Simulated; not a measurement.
# O vacancy in LiLaO₂: how the atoms around it move

An O vacancy in LiLaO₂, a crystal with space group P2₁/c: charge state +2, in a supercell of 63 atoms. The atoms were relaxed with PBEsol.

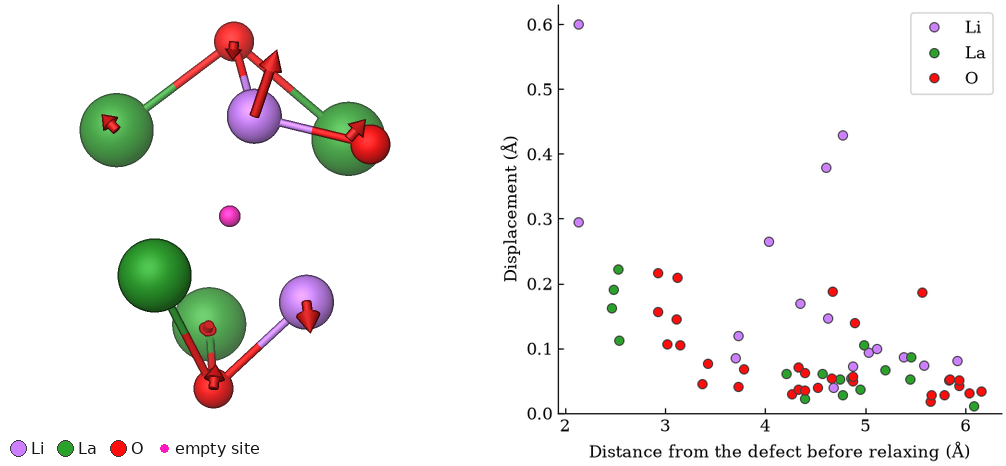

Left: the surroundings of the defect before relaxing, with arrows 2 times as long as the displacements. Right: how far each atom moves.

The nearest neighbours of the empty site are two Li. Their distance from it grows from 2.13 to 2.54 Å on average. They don't all do so alike: afterwards they lie between 2.39 and 2.69 Å away. Four La and two O from farther out come as near as that, 2.62–2.77 Å away. The largest displacement is 0.60 Å; beyond 4.8 Å, half the shortest distance between a defect and its periodic image, no atom moves by more than 0.19 Å.

Run time: 2 min on 4 threads of Intel Xeon Platinum 8259CL at 2.50GHz (Skylake/Cascade Lake), shared host (relaxation of atoms, PBEsol, Li16La16O31, 63 atoms, charge +2, k-mesh 1×1×1, cutoff 420 eV).
